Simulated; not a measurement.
# Monolayer NiTe2: what a tunnelling microscope would see, part 2 of 2

The task: relax monolayer NiTe2 and compute the vacuum tail of its states by energy, as an STM tip samples it.

DFT PBE+D3(BJ), scalar-relativistic, plane waves, PAW.

### Step 5. Densities by energy window

The COD entry's cell or inner coordinates are ideal or old and differ from later refinements, so a difference from it is no clean test against experiment.

The windows are in eV from the zero of bias; a denser mesh resolves them.

The input, input.yaml:

```yaml
crystal:
  lattice:
    - [3.6763309169, 2.7e-09, 0.0]
    - [-1.8381654609, 3.1837959654, 0.0]
    - [0.0, 0.0, 20.8573301418]
  atoms:
    - { symbol: Te, position: [0.6666666667, 0.3333333333, 0.4322030373] }
    - { symbol: Ni, position: [0.0, 0.0, 0.4999999766] }
    - { symbol: Te, position: [0.3333333333, 0.6666666667, 0.5677969911] }
basis:
  ecutwfc: 420.0
  fft_grid_basis: typed
kpoints:
  mp_grid: { grid: [21, 21, 1] }
hamiltonian:
  xc: pbe
  dispersion: d3bj
  pseudopotentials: { kind: paw }
scf:
  occupations: { method: gaussian, width: 0.05 }
output:
  forces: true
  eigenvalues: true
  band_densities:
    - { e_range: [-2.0, -1.0] }
    - { e_range: [-1.0, -0.5] }
    - { e_range: [-0.5, -0.25] }
    - { e_range: [-0.25, 0.0] }
    - { e_range: [0.0, 0.25] }
    - { e_range: [0.25, 0.5] }
    - { e_range: [0.5, 1.0] }
    - { e_range: [1.0, 1.5] }
  band_residual_tolerance: 1.0e-05
  write_potential: true
  elf: true
  write_density: true
  volumetric_format: npy
efield:
  axis: 3
  dipole_correction: true
  ramp_width: 0.04
checkpoint:
  read: start.run
  write: ck
  compress: false
  write_wavefunctions: false
  write_every: 100000
```

Run with:

```sh
> dft run input.yaml --threads 1 --pin off --max-ram 2211MiB --backend cpu --events-out ev --progress --plain --runs-dir out
```

The log of the run:

```text
Warning: RAYON_NUM_THREADS=1 ignored (pool sized by the plan → 1); use --threads N
Engine: dft, aarch64-unknown-linux-gnu
Pseudopotentials: kind: paw
Pseudopotential: Te, paw, valence charge 16, recommended cutoff 420 eV (normal), Te.paw
Pseudopotential: Ni, paw, valence charge 18, recommended cutoff 420 eV (normal), Ni.paw
Functional definition: PBE
  parameter kappa = 0.804
  parameter beta = 0.06672455060314922
  exchange = pbe_x(kappa = kappa, mu = beta*pi^2/3)
  correlation = pbe_c(beta = beta)
Crystal: 3 atoms, lattice volume = 244.129 Å³
Basis set: ecut = 420 eV, 4737 PW (Γ), exchange–correlation on 50×50×288 points (8 copies of the dense FFT grid, shifted against one another)
Bands: 30, of which v1, the nominal top of the filled ones, is band 25 counted from 1 (24 counted from 0)
Symmetry: 6 space group operations
k-points: 48 of 441 (time reversal used)
Non-local potential: Te, projectors of the file, l = 0: 2, l = 1: 2, l = 2: 2, l = 3: 2
Non-local potential: Ni, projectors of the file, l = 0: 3, l = 1: 2, l = 2: 3, l = 3: 1
PAW form: soft (Blöchl's): semilocal exchange-correlation on the pseudo side does not see the compensation charge
PAW one-centre angular grid: Te, 590 points (default); XC on 64 Gauss nodes
PAW one-centre angular grid: Ni, 590 points (default); XC on 64 Gauss nodes
Initial density: read from a saved state, or passed on in memory by an earlier SCF of this step, an earlier step, the calling program or the single point that the run made first
Stability of the state it starts from, as read at its close in the unpolarized treatment: not read negative (Ritz values of 1 − χ₀K, real part plus size of imaginary part, from 1.0 to 1.1, by its mixing steps under the symmetry group of the SCF that read it)
Initial wavefunctions: pseudopotential atomic-orbital guess
Functional: x = pbe(κ = 0.804, μ = 0.2195149727645171), c = pbe(β = 0.06672455060314922)
iter 1 solved again at ethr=1.25e-5 eV; its pass at ethr=3.10e-3 eV (dr2=6.25e-3 eV) is discarded
SCF iter   1: F=—  HF=-19801.040223 eV  |F-HF|=—  |Δ(HF+E_count)|=         —  Δρ=1.18e-3  dr2=2.45e-3  ethr=1.25e-5  p=0.000 e·Å  D=3.29e-8 V/Å  ΔV_dip=-0.00 eV  dr2_dipole=1.17e-15  V_vac-E_F(+/−)=4.45/4.45 eV  ⟨swp⟩=2.8  Hψ=9917  notcnv=0
efield: sawtooth ramp at fractional position 0.9800 (handed on by an earlier solve), width 0.0400; the density the first Hamiltonian is built on has a dipole p = 0.000 e·Å; the dipole correction subtracts the counter field D = 3.29e-8 V/Å, which shifts the + side's vacuum level by -0.00 eV against the − side's; the planar-averaged density in the ramp window peaks in size at 9.3e-6 e/Å³
preconditioner: auto → LDOS  [metal: Δε(μ)=0.049 eV  Ē_g=7.773 eV  σ=0.050 eV  W_gap=0.50  n_scr=42 (ndim 8)  ℏωp=11.1 eV  f_vac=0.681  D(μ)=1.74/eV (n_scr^D=6)  β→1.0]
SCF iter   2: F=—  HF=-19801.039706 eV  |F-HF|=—  |Δ(HF+E_count)|=   5.17e-4  Δρ=7.28e-4  dr2=7.27e-4  ethr=4.90e-6  p=0.000 e·Å  D=1.93e-7 V/Å  ΔV_dip=-0.00 eV  dr2_dipole=8.63e-14  V_vac-E_F(+/−)=4.48/4.48 eV  ⟨swp⟩=2.1  Hψ=2181  notcnv=0
SCF iter   3: F=—  HF=-19801.039864 eV  |F-HF|=—  |Δ(HF+E_count)|=   1.58e-4  Δρ=6.62e-4  dr2=6.93e-4  ethr=1.45e-6  p=0.000 e·Å  D=3.77e-8 V/Å  ΔV_dip=-0.00 eV  dr2_dipole=2.40e-14  V_vac-E_F(+/−)=4.48/4.48 eV  ⟨swp⟩=2.0  Hψ=2856  notcnv=0  defer=1
SCF iter   4: F=—  HF=-19801.039812 eV  |F-HF|=—  |Δ(HF+E_count)|=   5.18e-5  Δρ=3.64e-4  dr2=2.03e-4  ethr=1.39e-6  p=-0.000 e·Å  D=-2.64e-8 V/Å  ΔV_dip=0.00 eV  dr2_dipole=7.00e-15  V_vac-E_F(+/−)=4.48/4.48 eV  ⟨swp⟩=1.4  Hψ=1470  notcnv=0  defer=1
SCF iter   5: F=—  HF=-19801.039784 eV  |F-HF|=—  |Δ(HF+E_count)|=   2.74e-5  Δρ=7.63e-5  dr2=8.67e-6  ethr=4.06e-7  p=-0.000 e·Å  D=-1.14e-8 V/Å  ΔV_dip=0.00 eV  dr2_dipole=4.36e-14  V_vac-E_F(+/−)=4.48/4.48 eV  ⟨swp⟩=2.0  Hψ=1730  notcnv=0  defer=1
SCF iter   6: F=—  HF=-19801.039823 eV  |F-HF|=—  |Δ(HF+E_count)|=   3.82e-5  Δρ=6.53e-6  dr2=1.11e-7  ethr=1.73e-8  p=0.000 e·Å  D=1.69e-8 V/Å  ΔV_dip=-0.00 eV  dr2_dipole=3.74e-16  V_vac-E_F(+/−)=4.48/4.48 eV  ⟨swp⟩=2.0  Hψ=1844  notcnv=0  defer=1
SCF iter   7: F=-19801.039824 eV  HF=-19801.039824 eV  |F-HF|=2.14e-7  |Δ(HF+E_count)|=   1.58e-6  Δρ=2.06e-6  dr2=8.92e-9  ethr=2.00e-10  p=0.000 e·Å  D=2.65e-8 V/Å  ΔV_dip=-0.00 eV  dr2_dipole=9.00e-15  V_vac-E_F(+/−)=4.48/4.48 eV  ⟨swp⟩=19.8  Hψ=12187  notcnv=0
SCF 1 converged in 7 iterations: F = -19801.039824 eV  dr2 = 8.92e-9
NSCF: frozen V_eff on 37 k-points
efield: sawtooth ramp at fractional position 0.9800 (kept from the solve that this one continues, or follows in the run), width 0.0400; the density the first Hamiltonian is built on has a dipole p = 0.000 e·Å; the dipole correction subtracts the counter field D = 2.65e-8 V/Å, which shifts the + side's vacuum level by -0.00 eV against the − side's; the planar-averaged density in the ramp window peaks in size at 9.1e-6 e/Å³
WARN: The input density's exchange-correlation potential varies sharply where the density is thin. Do not read a vacuum level from v_tot or v_xc, or from such a field of the output density. On a cell that repeats whose density bears no net charge and no dipole along the vacuum's axis use v_es (v_loc + v_h of the components); under efield.dipole_correction with no amplitude use v_es + v_field, which holds any external_charges[].barrier, or the levels of the report's work_function block, which leave it out; under a non-zero efield.amplitude the vacuum is tilted and has no level; on a cell that repeats and bears such a dipole with no correction it is tilted too, and efield.dipole_correction with no amplitude gives each side of its ramp a level where efield: is served; in a cell that repeats whose density bears a net charge (total_charge, or a fill off its count) it is curved and has none; of a slab under crystal.periodic whose density bears no net charge use v_es, which has a level on each side, short of where the two are joined; of another it falls or rises all the way out and has none; of a slab beside external_charges read slab_vacuum_level instead, which it has where they leave it neutral. The grid or the basis barely resolves most such structure, and the values can differ between equally converged runs; as a rule a tighter scf.convergence.dr2_threshold does not remove it. Where the density itself ripples (under the LDA too) a higher basis.ecutwfc lessens it. The files hold the spikes' plane waves up to the density's cutoff. Files: v_tot and the like, and their columns of v_z.tsv (output.write_potential); v_xc and the like, and their columns of v_comp_z.tsv (output.write_potential_components); where files of the output density stand in their place, no point of their own thin density is over the threshold below, and this is of outcome.potential() and, of a run that writes arrays (npy), the arrays of these names. Measured: with its Gaussian average of σ = 0.25 Å subtracted twice, the exchange-correlation potential is over 0.1 eV at 1269 of the grid points where the equally averaged density (valence and model cores) is under 1e-3 e/Å³, and 0.238 eV at the most among them, at an averaged density of 4.2e-8 e/Å³. See output.write_potential in the manual, Limitations
SCF converged after 7 iterations
Free energy (F): -19801.039824 eV
Harris-Foulkes:  -19801.039824 eV  (|F-HF|=2.14e-7)
Internal energy: -19801.037573 eV  (E = F + TS)
E sigma→0 (E₀):  -19801.038699 eV
Entropy (-TS):   -0.002251 eV (-0.750 meV/atom)
Fermi energy:    0.230409 eV
Dipole field:    D = 0.000000 V/Å  (p = 0.000000 e·Å, saw-weighted, corrected)
Work function:   Φ+ = 4.4785 eV   Φ− = 4.4785 eV
Levels:          The Fermi level and band energies are counted from a zero that moves with the ramp; work functions are not
--- Per-component energies (eV) ---
  E_band       = -1423.366692
  E_kinetic    = 645.800167
  E_local      = -49073.426968  (includes V_loc(G=0)·N_el)
  E_nonlocal   = 16.131090
  E_hartree    = 24297.242738
  E_xc         = -333.678555
  E_vxc        = -318.031557  (∫ρ·V_xc dr)
  E_paw        = -10956.190049  (= ΣΔE_a)
  E_vpaw       = -1288.324598  (= ΣTr[D̂ρ^β])
  E_aug_tail   = 0.000054  (compensation charges beyond the density's cutoff)
  E_efield     = 0.000000  (sawtooth field / dipole correction)
  E_vefield    = -0.000000  (∫n·V_field dr)
  E_ewald      = 15604.065096
  E_disp       = -0.981147  (pairwise vdW)
  E_smearing   = -0.002251  (= −TS)
  E_closure    = 0.000000  (closes the sum)
  Σ components = -19801.039824   (vs F -19801.039824, Δ=0.00e0)
--- Forces (eV/Å), atoms counted from 1 ---
  atom   1  Te     0.00000000    -0.00000000    -0.09744313
  atom   2  Ni    -0.00000000     0.00000000     0.00000778
  atom   3  Te    -0.00000000     0.00000000     0.09743524
  max |Σ_I F_I| component: 1.09e-7 eV/Å
--- Band table (eV; the first three rows and the last of 48) ---
  k-point 0: bands = ["-103.5548", "-63.9932", "-63.9402", "-63.9402", "-36.9752", "-36.9752", "-36.9748", "-36.9748", "-36.9426", "-36.9426", "-36.9323", "-36.9323", "-36.9286", "-36.9271", "-13.2624", "-11.4461", "-4.8847", "-3.3086", "-3.3086", "-2.2016", "-2.2016", "-1.6702", "-0.8530", "0.9781", "0.9781", "2.1363", "2.1363", "3.9620", "4.3590", "5.0078"]
  k-point 1: bands = ["-103.5548", "-63.9932", "-63.9402", "-63.9402", "-36.9753", "-36.9750", "-36.9748", "-36.9746", "-36.9427", "-36.9427", "-36.9326", "-36.9323", "-36.9283", "-36.9269", "-13.2337", "-11.4276", "-4.8578", "-3.3497", "-3.3027", "-2.2183", "-2.2107", "-1.6826", "-0.8094", "0.7666", "0.9076", "1.9465", "2.1220", "4.0047", "4.3917", "5.0457"]
  k-point 2: bands = ["-103.5548", "-63.9932", "-63.9403", "-63.9402", "-36.9753", "-36.9747", "-36.9742", "-36.9738", "-36.9428", "-36.9427", "-36.9333", "-36.9323", "-36.9276", "-36.9264", "-13.1481", "-11.3731", "-4.7780", "-3.4656", "-3.2855", "-2.2769", "-2.2361", "-1.7232", "-0.6923", "0.2542", "0.7135", "1.4960", "2.0801", "4.1207", "4.4786", "5.1534"]
  k-point 47: bands = ["-103.5547", "-63.9931", "-63.9411", "-63.9411", "-36.9699", "-36.9680", "-36.9680", "-36.9670", "-36.9470", "-36.9415", "-36.9415", "-36.9332", "-36.9193", "-36.9193", "-10.6987", "-10.6987", "-5.2907", "-4.5714", "-4.5714", "-3.1027", "-2.7317", "-2.7317", "-2.0384", "-1.4623", "-1.4623", "0.4647", "0.4647", "4.4798", "6.5022", "6.5022"]
--- Band densities, each state counted as filled ---
  window                                       electrons  max residual (eV)  cut levels
  e_range: [-2, -1]                             3.564626             3.5e-9           0
  e_range: [-1, -0.5]                           0.952381             2.9e-9           0
  e_range: [-0.5, -0.25]                        0.163265             1.9e-9           0
  e_range: [-0.25, 0]                           0.353741             5.2e-9           0
  e_range: [0, 0.25]                            0.507937             3.5e-6           0
  e_range: [0.25, 0.5]                          0.680272             3.2e-6           0
  e_range: [0.5, 1]                             1.505669             3.4e-6           0
  e_range: [1, 1.5]                             0.897959             2.0e-6           0
```

Run time: 1.8 min. Hardware: 1 thread of Arm Neoverse N1, shared host; peak memory 0.58 GiB.

This gives work function 4.48 eV.

band_densities.tsv:

```
# window	n_electrons	max_residual_ev	n_cut_levels
# fermi_ev = 0.230409
# range_zeros_ev = 0.230409
# range_zeros_ev: from where a range's energies are measured, in spin up and in spin down where the run solves two channels
e_range_-2_-1	3.564626	3.541e-9	0
e_range_-1_-0.5	0.952381	2.868e-9	0
e_range_-0.5_-0.25	0.163265	1.923e-9	0
e_range_-0.25_0	0.353741	5.154e-9	0
e_range_0_0.25	0.507937	3.487e-6	0
e_range_0.25_0.5	0.680272	3.213e-6	0
e_range_0.5_1	1.505669	3.370e-6	0
e_range_1_1.5	0.897959	1.953e-6	0
```

### Step 6. Simulated images

The STM signal is simulated in the Tersoff–Hamann approximation, with heights counted from the topmost nucleus.

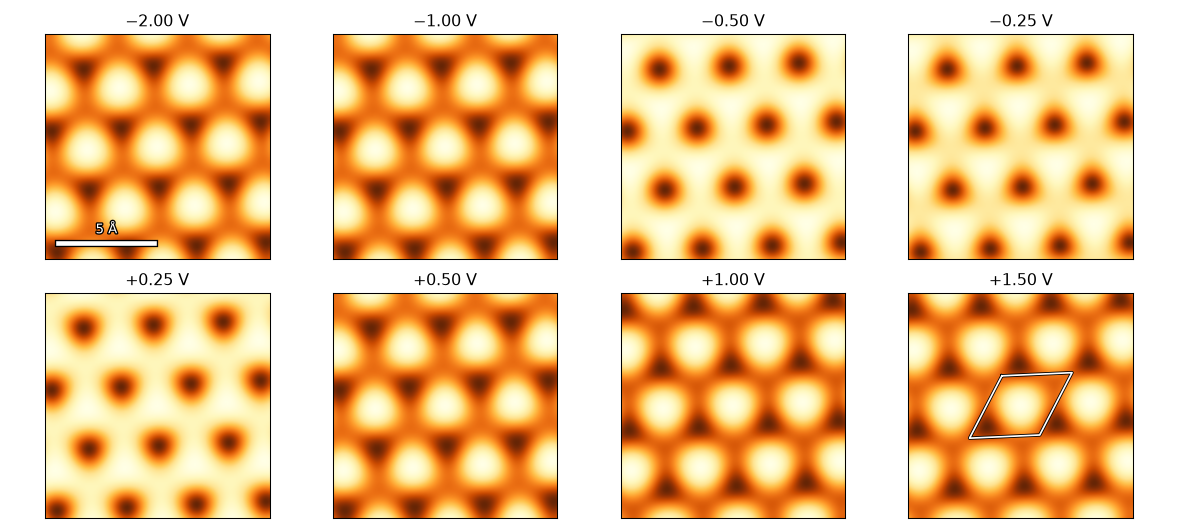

Constant-current images of monolayer NiTe2 at 8 sample biases, each on its own colour scale; the last shows the surface cell.

**How do the images change with bias?**

```json
{"bias": "−2.00 V", "set point (e/Å³)": "5.0 × 10⁻⁴", "corrugation": "45 pm", "brightest over": "top Te atoms"}
{"bias": "−1.00 V", "set point (e/Å³)": "3.3 × 10⁻⁴", "corrugation": "37 pm", "brightest over": "top Te atoms"}
{"bias": "−0.50 V", "set point (e/Å³)": "4.2 × 10⁻⁵", "corrugation": "37 pm", "brightest over": "Te atoms about 2.8 Å below slab's top atoms"}
{"bias": "−0.25 V", "set point (e/Å³)": "2.9 × 10⁻⁵", "corrugation": "53 pm", "brightest over": "Te atoms about 2.8 Å below slab's top atoms"}
{"bias": "+0.25 V", "set point (e/Å³)": "5.2 × 10⁻⁵", "corrugation": "39 pm", "brightest over": "top Te atoms"}
{"bias": "+0.50 V", "set point (e/Å³)": "2.1 × 10⁻⁴", "corrugation": "29 pm", "brightest over": "top Te atoms"}
{"bias": "+1.00 V", "set point (e/Å³)": "4.9 × 10⁻⁴", "corrugation": "48 pm", "brightest over": "top Te atoms"}
{"bias": "+1.50 V", "set point (e/Å³)": "5.5 × 10⁻⁴", "corrugation": "47 pm", "brightest over": "top Te atoms"}
```

The slab has states at the Fermi level, though not all of them need reach the top face. Its work function (top face) is 4.48 eV.

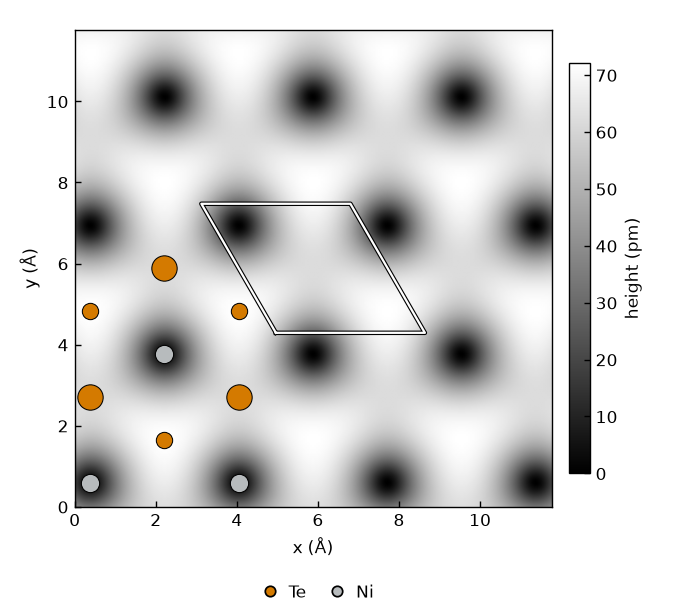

Constant-current image at a set point of 1.0 × 10⁻⁴ e/Å³, bias −0.25 V (filled states); exposed atoms are drawn over one corner and one cell is outlined.

The brightest spots lie over the Te atoms about 2.8 Å below the slab's top atoms; the darkest points are over the Ni atoms about 1.4 Å below the slab's top atoms. The corrugation is 72 pm at a mean tip height of 2.5 Å.

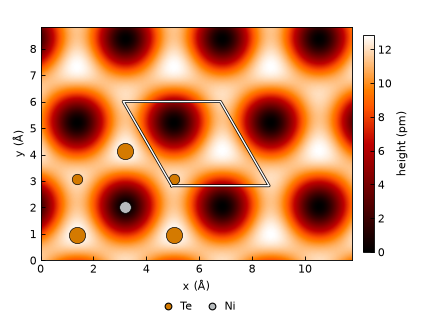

Constant-current image at a set point of 1.4 × 10⁻⁶ e/Å³, bias +0.25 V (empty states); exposed atoms are drawn over one corner and one cell is outlined.

The brightest spots lie over the top Te atoms and the Te atoms about 2.8 Å below the slab's top atoms; the darkest points are over the Ni atoms about 1.4 Å below the slab's top atoms. The corrugation is 13 pm at a mean tip height of 4.5 Å.

### Step 7. More from the same densities

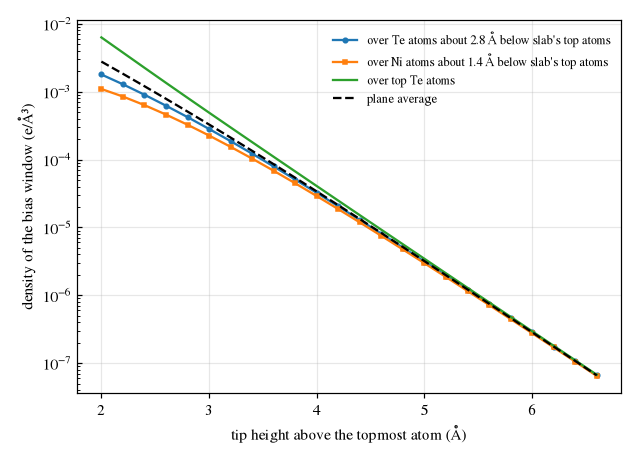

Approach curves over monolayer NiTe2 at a sample bias of −1.00 V.

**Estimate the decay constant and the apparent barrier, and compare with the vacuum level.**

Near 4 Å the plane average falls as exp(−2.33 z/Å), a factor of 10 per ångström, which gives an apparent barrier of 5.2 eV (0.952 eV Å² times the slope squared). The vacuum level lies 4.48 eV above zero bias.

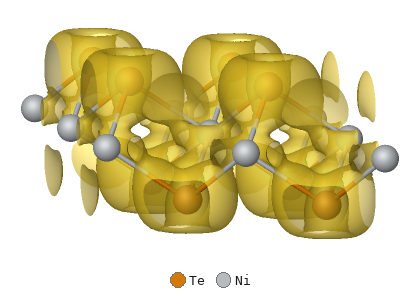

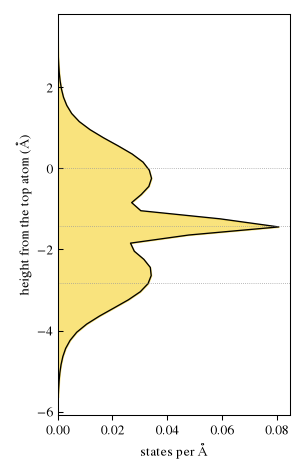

Density of all states between −0.50 and −0.25 eV from the Fermi level in monolayer NiTe2: yellow isosurface at 3.1 × 10⁻³ e/Å³, seen from the side, and its sum over planes (dotted lines mark the atomic planes).

The density is that of the smooth PAW orbitals, smoothed near the nuclei.

**Where in the slab do these states sit?**

The window holds 0.16 states per cell. Shares by plane, top to bottom: Te 33 %, Ni 35 %, Te 33 %. 

### Step 8. Summary of results

This closing draws on all 2 parts.

```
                            quantity         value
             work function, top face       4.48 eV
         gap of the slab on its mesh  none (metal)
corrugation at −0.25 V, tip 2.5 Å up         72 pm
corrugation at +0.25 V, tip 4.5 Å up         13 pm
```

At −0.25 V the brightest spots lie over the Te atoms about 2.8 Å below the slab's top atoms; the darkest points are over the Ni atoms about 1.4 Å below the slab's top atoms. At +0.25 V the brightest spots lie over the top Te atoms and the Te atoms about 2.8 Å below the slab's top atoms; the darkest points are over the Ni atoms about 1.4 Å below the slab's top atoms. The model has an s-wave tip and no tip-sample forces.
